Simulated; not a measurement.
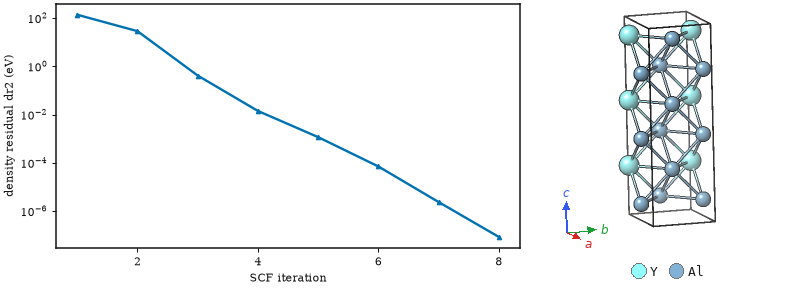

Beside the plot: the structure in its conventional cell.

The plot shows the SCF iterations of a calculation: density residual dr2. The starting density is a sum of atomic densities corrected by a trained network.

YAl₃ (12 atoms in the cell), run with an electronic-structure code.

```
crystal:
  lattice:
    - [0.0, -2.9536666, 0.0]
    - [0.0, 0.0, -2.9536666]
    - [8.86099981, -0.59073332, 0.0]
  atoms:
    - { symbol: "Y", position: [0.9500033333, 0.0, 0.2499833333] }
    - { symbol: "Y", position: [0.8833366667, 0.0, 0.5833166667] }
    - { symbol: "Y", position: [0.81667, 0.0, 0.91665] }
    - { symbol: Al, position: [0.31667, 0.5, 0.91665] }
    - { symbol: Al, position: [0.4500033333, 0.5, 0.2499833333] }
    - { symbol: Al, position: [0.3833366667, 0.5, 0.5833166667] }
    - { symbol: Al, position: [0.4833366667, 1.0, 0.0833166667] }
    - { symbol: Al, position: [0.41667, 1.0, 0.41665] }
    - { symbol: Al, position: [0.3500033333, 1.0, 0.7499833333] }
    - { symbol: Al, position: [0.9833366667, 0.5, 0.0833166667] }
    - { symbol: Al, position: [0.91667, 0.5, 0.41665] }
    - { symbol: Al, position: [0.8500033333, 0.5, 0.7499833333] }
basis:
  ecutwfc: 420
kpoints:
  mp_grid: { grid: [11, 11, 4] }
hamiltonian:
  xc: pbesol
scf:
  occupations: { method: gaussian, width: 0.15 }
  max_iter: 75
output:
  forces: true
  eigenvalues: true
  stress: true
```

Run as:
```bash
dft run input.yaml --threads 2 --pin off --max-ram 5120MiB --backend cpu --events-out ev --progress --plain --runs-dir out
```

> Did the calculation converge?

The run converged; it took 8 iterations. The residual falls at every step.

> What is the residual at the start and at the end?

It starts near 100 and ends near 8 × 10⁻⁸ eV.

> Is anything amiss with this input?

The input holds a fault (a lattice far too small). The SCF closed all the same, which doesn't make the results meaningful for the real system.

The run behind this (12 atoms in its input) needed 59 s of wall time on 2 threads of AMD EPYC 7R43 (Zen 3), with a peak memory of 0.64 GiB. The host was shared, and the program was a development build.
